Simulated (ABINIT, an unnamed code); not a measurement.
# CsH: heat capacity C_V against temperature, fitted and tested on a withheld row

The database entry behind the starting cell differs from later determinations by our own check (0.1 to 0.3 % short, probably kX units), so it need not match the best structure at ambient conditions.

System: CsH, 1 Cs and 1 H in the cell, space group Fm-3m. Cell as run: a = 4.310, b = 4.310, c = 4.310 Å, angles 60.0, 60.0, 60.0°, 2 atoms.

Method: DFT LDA, scalar-relativistic, plane waves, PseudoDojo norm-conserving pseudopotentials (ABINIT 10.8.3). Settings shared by all rows: cutoff 31 Ha, 6×6×6 k-mesh, nonlocal form spherical harmonics, fixed occupations, 2×2×2 q-mesh, DOS mesh 13×13×13. Electron-phonon coupling alone, on the mass shell and without the expansion of the lattice, changes the 1.75 eV Kohn-Sham gap of CsH (Fm-3m) by -130 meV at 0 K and by -60 meV at 300 K, in the last sum; the other sums gave +51, -71 and -121 meV at 0 K, so the value is not converged. These are harmonic frequencies at zero temperature: anharmonic shifts and linewidths and thermal expansion are left out. Spin-orbit coupling is left out, which can matter for the heavy elements here. The cutoff lies under the value recommended for these files.

Harmonic thermodynamic functions per atom, summed over the density of states scaled to three modes an atom; melting is ignored.

Computed values, one withheld:

```tsv
temperature (K)	heat capacity C_V (J/mol-atom/K)
0	0.00
50	10.90
100	12.33
200	16.08
300	19.41
400	21.35
500	22.48
600	23.16
700	23.60
800	23.90
900	24.11
1000	?
```

What heat capacity C_V should the row at temperature = 1000 K hold? Fit a suitable law to the other rows.

**Law.** At high temperature the harmonic heat capacity approaches 3R as C_V = 3R (1 − Θ²/20T² + b/T⁴), a parabola in 1/T², with Θ the second-moment Debye temperature. Only rows above 0.85 × 3R are used. In symbols, C_V = c0 + c1 w + c2 w², w = 10⁴/T², with heat capacity C_V in J/mol-atom/K.

**Fit.** Least squares on 6 rows gives c0 = 24.9247, c1 = -68.4128 and c2 = 179.732.

```tsv
temperature (K)	w	computed	fit	computed − fit
400	0.0625	21.35	21.351	-0.001
500	0.04	22.48	22.476	0.004
600	0.027778	23.16	23.163	-0.003
700	0.020408	23.60	23.603	-0.003
800	0.015625	23.90	23.900	0.000
900	0.012346	24.11	24.107	0.003
```

The intercept, 24.92, stands against 3R = 24.94 J/(mol K). From the linear term, Θ = √(−20 × 10⁴ c1 / c0) = 741 K.

**Prediction.** At temperature = 1000 K, w = 0.01, so the law predicts 24.259 J/mol-atom/K. The computed value is 24.26 J/mol-atom/K, within one unit of its last digit of the prediction. The row lies beyond the fitted rows, so this is an extrapolation. The miss is of the size of the rounding of the printed values.

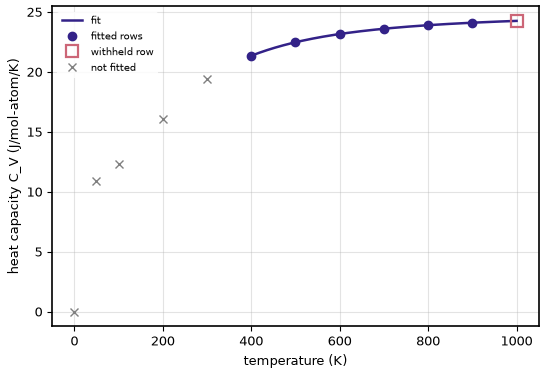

The rows, the fitted law and the withheld row.

Wall times in the study that this comes from, which may hold more runs than are used here (ABINIT, LDA, CsH, 2 atoms, k-mesh 6×6×6, cutoff 31 Ha), on shared hosts:

| run | q-mesh | hardware | wall time |
| --- | --- | --- | --- |
| single point | – | 2 MPI ranks of Arm Neoverse N1 | 15 s |
| phonons by linear response | 2×2×2 | 2 MPI ranks of Arm Neoverse N1 | 11 min |
| phonon density of states | 2×2×2 | 1 thread of Arm Neoverse N1 | 2.3 s |

Each time is that of one step. Some steps read the files of earlier runs, which need not all be listed here.

[Host names and launcher messages were left out of these logs when they were recorded.]

[Logs are printed without paths, hosts, clocks, repeated set-up lines and the standing remarks that a program may print on its own settings, such as how far it seeks lower states.]

[Hosts, paths, dates, database ids (printed as entryN), source tags and the programs' standing remarks are cut or masked in the printed files.]
